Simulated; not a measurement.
## Single-point calculation of Ti3O4

System: Ti3O4 (7 atoms in the cell).
Method: DFT r2SCAN, scalar-relativistic, plane waves, PAW, no spin polarisation.

The structure derives from a Materials Project entry. It belongs to a series of runs on one base structure; here: all atoms moved at random, sigma 0.15 A a component. Figures and captions count atoms from 1; the log counts them from 0 in places.

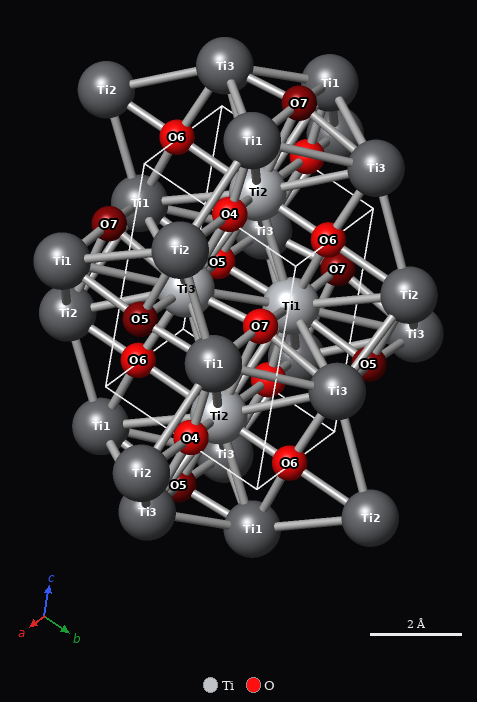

Fig. 1: The structure as given in the input (ball-and-stick view of the cell of the calculation, set on other vectors, seen slightly off an axis; neighbours outside the cell are drawn fainter; atoms are numbered from 1 in the order of the input). An atom can appear more than once, as a periodic image.

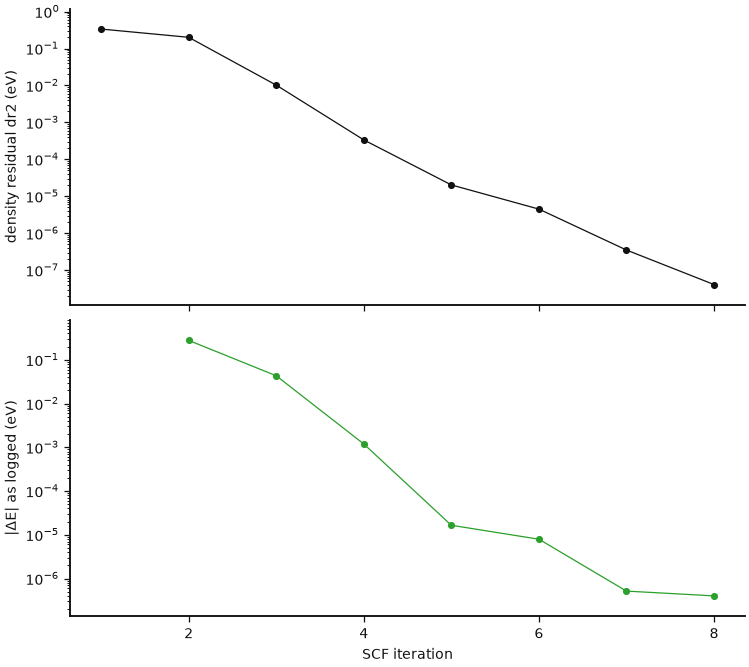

Fig. 2: Convergence of the self-consistent field: density residual dr2 and size of the energy change against the SCF iteration. The residual falls at every step.

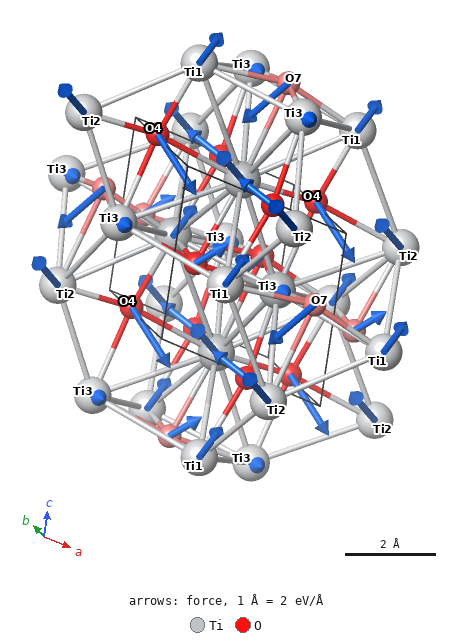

Fig. 3: Forces on the atoms as blue arrows (ball-and-stick view of the cell of the calculation, set on other vectors, seen slightly off an axis; neighbours outside the cell are drawn fainter; atoms are numbered from 1 in the order of the input). The largest act on O4 (3.25 eV/Å); O7 (3.22 eV/Å); Ti2 (2.69 eV/Å); Ti1 (2.55 eV/Å), among others. The geometry is not a stationary point of this energy.

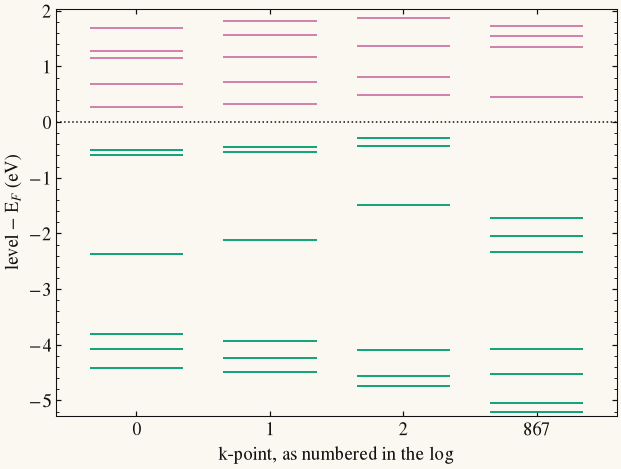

Fig. 4: Kohn–Sham levels near the Fermi level (dotted) at the few k-points that the log prints; levels within 0.02 eV of each other stand side by side. The system is metallic on the full mesh.

The input and output of the run follow.

Input
```yaml
crystal:
  lattice:
    - [-2.0621795894, 2.0621795894, 4.0790667288]
    - [2.0621795894, -2.0621795894, 4.0790667288]
    - [2.0621795894, 2.0621795894, -4.0790667288]
  atoms:
    - { symbol: Ti, position: [0.2606787358, 0.7034366582, 0.4788498299] }
    - { symbol: Ti, position: [0.4641044144, 0.5056354901, -0.0084595562] }
    - { symbol: Ti, position: [0.7587169433, 0.2689766112, 0.5330085471] }
    - { symbol: O, position: [0.0359431547, 0.5517833003, 0.5644327405] }
    - { symbol: O, position: [0.2469869706, 0.2192360746, 0.0084283132] }
    - { symbol: O, position: [0.4555488292, -0.0206140171, 0.4471525287] }
    - { symbol: O, position: [0.778020952, 0.7715458827, -0.0234124031] }
basis:
  ecutwfc: 500
kpoints:
  mp_grid: { grid: [12, 12, 12] }
hamiltonian:
  xc: r2scan
scf:
  occupations: { method: gaussian, width: 0.15 }
output:
  forces: true
  stress: true
  eigenvalues: true
```

Command:
```bash
dft run input.yaml --threads 2 --pin off --max-ram 5120MiB --backend cpu --events-out ev --progress --plain --runs-dir out
```

The program's output
```
Engine: dft, x86_64-unknown-linux-gnu
Pseudopotentials: kind: paw
Pseudopotential: Ti, paw, valence charge 12, recommended cutoff 500 eV (meta_gga), Ti.paw
Pseudopotential: O, paw, valence charge 6, recommended cutoff 500 eV (meta_gga), O.paw
Functional definition: r2SCAN
  parameter k0 = 0.174
  parameter k1 = 0.065
  parameter a1 = 4.9479
  exchange = r2scan_x(k0 = k0, k1 = k1, a1 = a1)
  correlation = r2scan_c
Crystal: 7 atoms, lattice volume = 69.386 Å³
Basis set: ecut = 500 eV, 1775 PW (Γ), exchange–correlation on 160×160×160 points (64 copies of the dense FFT grid, shifted against one another)
Bands: 37, of which v1, the nominal top of the filled ones, is band 30 counted from 1 (29 counted from 0)
Symmetry: 1 space group operations
Space group: P1 (ITA 1), of the structure as read, at distance tolerance 4.1e-5 Å
k-points: 868 of 1728 (time reversal used)
Non-local potential: Ti, projectors of the file, l = 0: 3, l = 1: 2, l = 2: 3, l = 3: 1
Non-local potential: O, projectors of the file, l = 0: 2, l = 1: 2, l = 2: 1
PAW form: soft (Blöchl's): semilocal exchange-correlation on the pseudo side does not see the compensation charge
PAW frozen core: Ti, regenerated for the run's functional (the file was generated under x = pbe(κ = 0.804, μ = 0.2195149727645171), c = pbe(β = 0.06672455060314922))
PAW frozen core: O, regenerated for the run's functional (the file was generated under x = pbe(κ = 0.804, μ = 0.2195149727645171), c = pbe(β = 0.06672455060314922))
PAW one-centre angular grid: Ti, 590 points (default); XC on 160 Gauss nodes
PAW one-centre angular grid: O, 302 points (default); XC on 160 Gauss nodes
Initial density: superposition of atomic densities (neutral atoms: chi_scale 0, normalization atom), corrected by the library's trained network
Initial wavefunctions: pseudopotential atomic-orbital guess
Functional: x = r2scan, c = r2scan; τ floored in thin density (d = 2e-4 eV/Å³)
SCF iter   1: F=—  HF=-9796.509424 eV  |F-HF|=—  |Δ(HF+E_count)|=         —  Δρ=2.10e-2  dr2=3.36e-1  dr2_τ=3.82e-1  ethr=1.77e-3  ⟨swp⟩=4.9  Hψ=123470  notcnv=0
preconditioner: auto → LDOS  [metal: Δε(μ)=0.002 eV  Ē_g=10.931 eV  σ=0.150 eV  W_gap=0.01  n_scr=22 (ndim 8)  ℏωp=26.7 eV  f_vac=0.016  D(μ)=2.30/eV (n_scr^D=14)  β→1.0]
SCF iter   2: F=—  HF=-9796.787708 eV  |F-HF|=—  |Δ(HF+E_count)|=   2.78e-1  Δρ=1.85e-2  dr2=2.01e-1  dr2_τ=3.17e-2  ethr=5.61e-4  ⟨swp⟩=2.0  Hψ=67413  notcnv=0  defer=1172
SCF iter   3: F=—  HF=-9796.744522 eV  |F-HF|=—  |Δ(HF+E_count)|=   4.32e-2  Δρ=3.88e-3  dr2=1.02e-2  dr2_τ=1.09e-3  ethr=3.35e-4  ⟨swp⟩=2.0  Hψ=49749  notcnv=0  defer=1172
SCF iter   4: F=—  HF=-9796.743329 eV  |F-HF|=—  |Δ(HF+E_count)|=   1.19e-3  Δρ=8.29e-4  dr2=3.36e-4  dr2_τ=7.09e-5  ethr=1.70e-5  ⟨swp⟩=2.0  Hψ=51270  notcnv=0  defer=1140
SCF iter   5: F=—  HF=-9796.743346 eV  |F-HF|=—  |Δ(HF+E_count)|=   1.65e-5  Δρ=1.96e-4  dr2=2.03e-5  dr2_τ=1.50e-6  ethr=5.60e-7  ⟨swp⟩=2.6  Hψ=56946  notcnv=0  defer=1140
SCF iter   6: F=—  HF=-9796.743354 eV  |F-HF|=—  |Δ(HF+E_count)|=   7.92e-6  Δρ=8.64e-5  dr2=4.50e-6  dr2_τ=6.32e-7  ethr=3.38e-8  ⟨swp⟩=2.0  Hψ=49571  notcnv=0  defer=1140
SCF iter   7: F=—  HF=-9796.743354 eV  |F-HF|=—  |Δ(HF+E_count)|=   5.16e-7  Δρ=2.53e-5  dr2=3.51e-7  dr2_τ=4.21e-8  ethr=7.49e-9  ⟨swp⟩=2.0  Hψ=44913  notcnv=0  defer=1140
SCF iter   8: F=-9796.743355 eV  HF=-9796.743355 eV  |F-HF|=1.90e-8  |Δ(HF+E_count)|=   4.01e-7  Δρ=8.71e-6  dr2=4.09e-8  dr2_τ=5.17e-9  ethr=1.67e-10  ⟨swp⟩=10.7  Hψ=143016  notcnv=0
SCF 1 converged in 8 iterations: F = -9796.743355 eV  dr2 = 4.09e-8
  greatest PAW one-centre occupation: 1.003 electrons in one spin orbital (limit 2), on the Ti atom at site 0 (counted from 0), in its partial waves of l = 1
SCF converged after 8 iterations
Free energy (F): -9796.743355 eV
Harris-Foulkes:  -9796.743355 eV  (|F-HF|=1.90e-8)
Internal energy: -9796.717006 eV  (E = F + TS)
E sigma→0 (E₀):  -9796.730180 eV
Entropy (-TS):   -0.026349 eV (-3.764 meV/atom)
Fermi energy:    14.706502 eV
--- Per-component energies (eV) ---
  E_band       = -450.727640
  E_kinetic    = 1536.700270
  E_local      = -3479.905363  (includes V_loc(G=0)·N_el)
  E_nonlocal   = 210.450952
  E_hartree    = 1372.384996
  E_xc         = -578.023480
  E_vxc        = -828.581776  (∫ρ·V_xc dr)
  E_paw        = -3810.752397  (= ΣΔE_a)
  E_vpaw       = -688.546737  (= ΣTr[D̂ρ^β])
  E_aug_tail   = 0.004488  (compensation charges beyond the density's cutoff)
  E_vtau       = 54.380674  (kinetic-family band-sum trace: ∫τ·v_τ [+ j·A + Jᵃ·Aᵃ] dr)
  E_ewald      = -5046.688338
  E_core_change = -0.888135  (= ΣΔE_core)
  E_smearing   = -0.026349  (= −TS)
  E_closure    = 0.000000  (closes the sum)
  Σ components = -9796.743355   (vs F -9796.743355, Δ=0.00e0)
--- Forces (eV/Å), atoms counted from 1 ---
  atom   1  Ti     1.82733117    -1.07345921     1.42680938
  atom   2  Ti    -1.31006712     2.16375474     0.92428024
  atom   3  Ti    -1.43032795     0.00169226     0.19783442
  atom   4  O     -1.41880325    -2.40030652    -1.66568751
  atom   5  O     -0.73767364    -0.72307706     1.48886550
  atom   6  O      1.38871471     1.52271142     0.33101988
  atom   7  O      1.68087842     0.50865849    -2.70310778
  max |Σ_I F_I| component: 5.23e-5 eV/Å
--- Stress (GPa, compression-positive) ---
        7.161921       0.921199      -0.607146
        0.921200       5.910342      -1.068584
       -0.607146      -1.068582      -3.368384
  P = ⅓ Tr σ = 3.2346 GPa (32.346 kbar)
--- Band table (eV; the first three rows and the last of 868) ---
  k-point 0: bands = ["-45.7863", "-45.6066", "-45.4858", "-21.3314", "-21.2052", "-21.1224", "-21.0327", "-20.9284", "-20.8548", "-20.7616", "-20.6759", "-20.5285", "-7.9046", "-7.1247", "-6.5666", "-5.8885", "7.3851", "7.6190", "7.7790", "7.8916", "7.9514", "7.9903", "8.4818", "9.1806", "9.3362", "10.2944", "10.6299", "10.9021", "12.3348", "14.1108", "14.2111", "14.9771", "15.3936", "15.8499", "15.9885", "16.3981", "16.8324"]
  k-point 1: bands = ["-45.7831", "-45.6086", "-45.4868", "-21.3345", "-21.2144", "-21.1116", "-21.0426", "-20.9287", "-20.8533", "-20.7580", "-20.6888", "-20.5300", "-7.8362", "-7.0843", "-6.5362", "-5.8774", "7.2558", "7.4766", "7.6830", "7.7652", "7.9209", "8.0019", "8.6467", "8.9752", "9.1947", "10.2209", "10.4756", "10.7761", "12.5863", "14.1647", "14.2498", "15.0294", "15.4232", "15.8756", "16.2704", "16.5165", "16.7954"]
  k-point 2: bands = ["-45.7746", "-45.6135", "-45.4897", "-21.3532", "-21.2412", "-21.0957", "-21.0499", "-20.9342", "-20.8510", "-20.7581", "-20.6997", "-20.5345", "-7.6464", "-6.9724", "-6.4547", "-5.8469", "6.8933", "6.9889", "7.5944", "7.7201", "7.8367", "7.9780", "8.3419", "8.7941", "8.9072", "9.9707", "10.1515", "10.6038", "13.2156", "14.2685", "14.4253", "15.1987", "15.5131", "16.0785", "16.5809", "16.7416", "16.9292"]
  k-point 867: bands = ["-45.7692", "-45.6025", "-45.5078", "-21.3096", "-21.2710", "-21.1122", "-20.9133", "-20.8374", "-20.8216", "-20.7813", "-20.7572", "-20.6492", "-7.6198", "-7.1662", "-6.4821", "-6.2187", "6.9450", "7.3930", "7.4356", "7.8287", "8.9022", "8.9859", "9.0879", "9.2639", "9.4945", "9.6652", "10.1745", "10.6261", "12.3632", "12.6521", "12.9875", "15.1642", "16.0637", "16.2477", "16.4357", "16.8144", "17.0615"]
```

Summary

| quantity | value |
| --- | --- |
| outcome | converged |
| space group (tolerance 0.01 Å) | P1 (1) |
| electrons treated | 60 |
| free energy | −9796.7434 eV |
| Fermi energy | 14.707 eV |
| gap on the k-point mesh | none (metallic) |
| pressure | 3.23 GPa |
| largest force (length of the vector) | 3.248 eV/Å |
| hardware | 2 threads of Oxide Virtual Turin-like (Zen 5), 32 GiB of memory available, shared host |
| wall time | 2.7 min (CPU time 5.4 min) |
| peak memory | 2.2 GiB |
